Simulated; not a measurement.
# The crystal structure of Ti₃Sn

Ti₃Sn (space group P6₃/mmc, No. 194), a = 5.889 Å and c = 4.750 Å. The picture shows the structure after relaxing cell and atoms with r²SCAN.

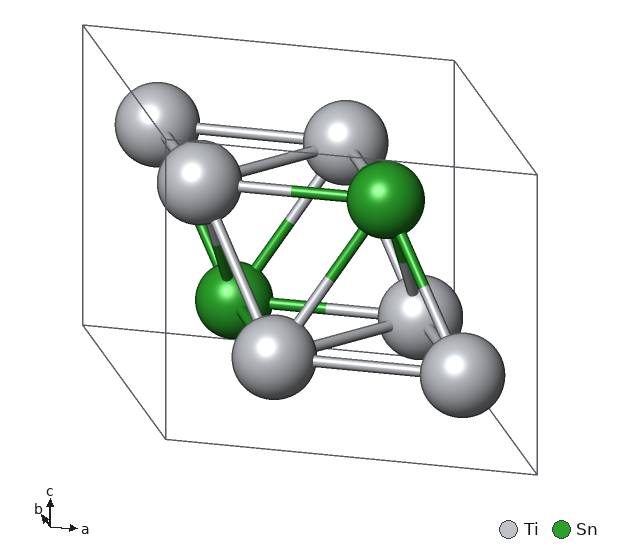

The frame is the conventional cell.

Each Ti has eight Ti and four Sn neighbours, 2.91–2.98 Å away, at the corners of an anticuboctahedron. Each Sn has twelve Ti neighbours, 2.93–2.94 Å away, at the corners of an anticuboctahedron.

The conventional cell holds 2 formula units in 142.7 Å³, which makes a density of 6.11 g/cm³.

The run (cell relaxation, r2SCAN, Ti3Sn, 8 atoms, k-mesh 6×6×6, cutoff 500 eV) took 19 s on 8 threads of Arm Neoverse V2, shared host.
